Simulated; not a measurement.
# C: energy over volume and cell shape, part 2 of 2

Aim: map the energy of C (P6_3/mmc, No. 194; 4 atoms in the cell) over two coordinates, and find its wells, ridges and stiffness.

DFT PBE, scalar-relativistic, plane waves, PAW. The steps go on from the part before.

### Step 10. Grid point (5.253 Å³, 1.879)

A COD entry behind a cell of this session may itself be a prediction, so a difference from it is no test against experiment.

input.yaml

```yaml
crystal:
  lattice:
    - [2.3460467392, 0.0, 0.0]
    - [-1.1730233696, 2.0317360746, 0.0]
    - [0.0, 0.0, 4.4082218229]
  atoms:
    - { symbol: C, position: [0.3333333333, 0.6666666667, 0.0627322709] }
    - { symbol: C, position: [0.6666666667, 0.3333333333, 0.5627322709] }
    - { symbol: C, position: [0.3333333333, 0.6666666667, 0.4372677291] }
    - { symbol: C, position: [0.6666666667, 0.3333333333, 0.9372677291] }
basis:
  ecutwfc: 520.0
kpoints:
  mp_grid: { grid: [12, 12, 6] }
hamiltonian:
  xc: pbe
scf:
  occupations: { method: gaussian, width: 0.05 }
output:
  forces: true
  stress: true
  eigenvalues: true
relax:
  adjacent_minimum: "off"
  f_tol: 0.01
  max_steps: 30
```

The run is started by

```sh
> dft run input.yaml --threads 1 --pin off --max-ram 2048MiB --backend cpu --events-out ev --progress --plain --runs-dir out
```

The program printed, cut to the lines that bear on the results:

```text
[...]
relax step   3: F+E_penalty+E_count = -1001.99972599 eV  Δ(F+E_penalty+E_count) = -3.955e-5 eV  max|allowed force component| = 1.345e-4 eV/Å  Δτ_max = 0.0006 Å  (7 SCF iters, accepted)
SCF converged after 7 iterations
Free energy (F): -1001.999726 eV
[...]
E sigma→0 (E₀):  -1001.999726 eV
Fermi energy:    16.091025 eV
[...]
--- Forces (eV/Å), atoms counted from 1 ---
  atom   1  C     -0.00000000    -0.00000000    -0.00013447
  atom   2  C     -0.00000000     0.00000000    -0.00013447
  atom   3  C      0.00000000    -0.00000000     0.00013447
  atom   4  C      0.00000000     0.00000000     0.00013447
[...]
--- Stress (GPa, compression-positive) ---
      107.002292       0.000000       0.000000
       -0.000000     107.002292       0.000000
        0.000000       0.000000     -62.169785
  P = ⅓ Tr σ = 50.6116 GPa (506.116 kbar)
--- Band table (eV; the first three rows and the last of 76) ---
  k-point 0: bands = ["-7.9002", "-3.5419", "0.5099", "13.0162", "13.0162", "13.9141", "15.1558", "15.1558", "17.0253", "21.6855", "21.6855", "25.1734"]
[...]
--- Relaxed structure (3 steps of the walk, 3 accepted, 0 SCFs on fresh bases) ---
  F+E_penalty+E_count = -1001.99972599 eV   max|allowed force component| = 1.345e-4 eV/Å
  atoms:
    - { symbol: C, position: [0.3333333333333333, 0.6666666666666666, 0.06293859470510665] }
    - { symbol: C, position: [0.6666666666666666, 0.3333333333333333, 0.5629385947051067] }
    - { symbol: C, position: [0.3333333333333333, 0.6666666666666666, 0.4370614052948934] }
    - { symbol: C, position: [0.6666666666666666, 0.3333333333333333, 0.9370614052948935] }
```

It took 6 s on 1 thread of Intel Xeon Platinum 8175M at 2.50GHz (Skylake/Cascade Lake), shared host; peak memory 0.37 GiB.

On the map this point reads 287 meV/atom.

### Step 11. All points together

49 points were computed. Energies in meV/atom, from the relaxed crystal:

```csv
"c/a of the conventional cell ↓, volume per atom (Å³) →",5.024,5.253,5.481,5.709,5.938,6.166,6.394
1.996,668,558,482,432,381,318,273
1.879,378,287,231,204,200,216,247
1.768,196,115,69,53,62,90,135
1.664,136,56,13,0,12,44,93
1.566,205,121,74,57,65,94,140
1.474,410,316,260,234,234,254,292
1.387,757,649,578,538,523,530,554
```

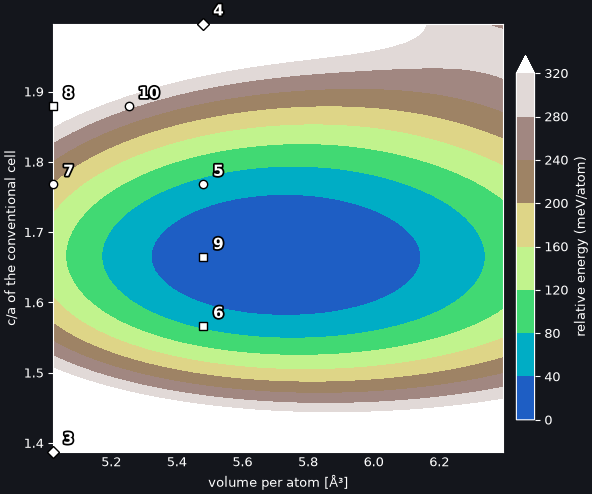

The map; numbers mark the steps of this session that print a point's run. In the figure: filled contours, one colour for all values above the top of the scale. Between grid points the surface is interpolated.

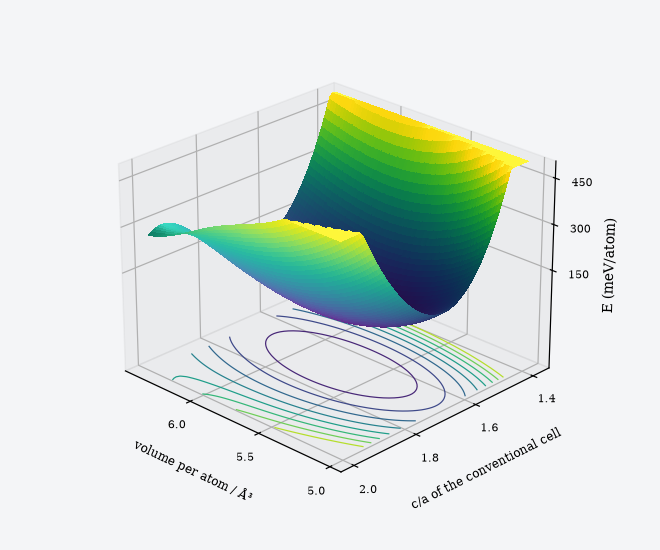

The same map in relief. The picture shows a relief with its contours projected below, the highest walls cut off.

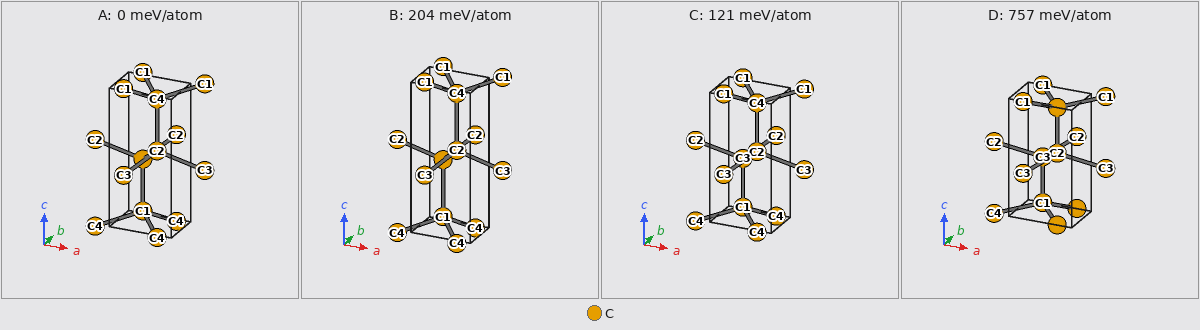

Structures on the grid, at one scale: A at (5.709 Å³, 1.664); B at (5.709 Å³, 1.879); C at (5.253 Å³, 1.566); D at (5.024 Å³, 1.387).

The band gap on the k-mesh (eV) at each point:

| c/a of the conventional cell ↓, volume per atom (Å³) → | 5.024 | 5.253 | 5.481 | 5.709 | 5.938 | 6.166 | 6.394 |
| --- | --- | --- | --- | --- | --- | --- | --- |
| 1.996 | 0.00 | 0.00 | 0.00 | 0.00 | 0.33 | 0.15 | 0.15 |
| 1.879 | 1.93 | 1.87 | 1.81 | 1.74 | 1.60 | 1.09 | 0.57 |
| 1.768 | 2.47 | 2.79 | 3.10 | 3.38 | 3.51 | 3.41 | 3.16 |
| 1.664 | 2.80 | 3.01 | 3.19 | 3.36 | 3.51 | 3.65 | 3.77 |
| 1.566 | 3.20 | 3.31 | 3.41 | 3.49 | 3.50 | 3.42 | 3.35 |
| 1.474 | 2.82 | 2.75 | 2.69 | 2.62 | 2.55 | 2.49 | 2.42 |
| 1.387 | 1.71 | 1.66 | 1.61 | 1.57 | 1.52 | 1.48 | 1.43 |

The pressure (GPa) at each point:

```tsv
c/a of the conventional cell ↓, volume per atom (Å³) →	5.024	5.253	5.481	5.709	5.938	6.166	6.394
1.996	90	64	44	27	45	39	24
1.879	78	51	29	10	−5	−17	−27
1.768	71	44	21	2	−13	−26	−37
1.664	70	42	19	0	−16	−29	−40
1.566	73	45	22	2	−14	−27	−38
1.474	80	52	28	9	−7	−21	−32
1.387	91	62	38	19	2	−11	−23
```

### Step 12. Results

This closing draws on all 2 parts.

```
                   quantity                                                                             value
               lowest point                                                     (5.709 Å³, 1.664), 0 meV/atom
     highest computed point                                  (5.024 Å³, 1.387), 757 meV/atom above the lowest
band gap on the k-mesh (eV)  0.00 at (5.024 Å³, 1.996) to 3.77 at (6.394 Å³, 1.664); 3.36 at the lowest point
             pressure (GPa)        −40 at (6.394 Å³, 1.664) to 91 at (5.024 Å³, 1.387); 0 at the lowest point
        time for all points                                                  7.5 min on 1 thread, shared host
```

**Reading.** The lowest computed point is at (5.709 Å³, 1.664), which is the relaxed crystal itself. The grid shows no other well, apart from its symmetry copies. The highest computed point, (5.024 Å³, 1.387), lies 757 meV/atom above the lowest. Round the minimum the two coordinates are nearly uncoupled. The gap closes in part of the range.

These are semilocal Kohn-Sham gaps, which aren't the measured quantity. Such gaps usually fall short of the measured ones.
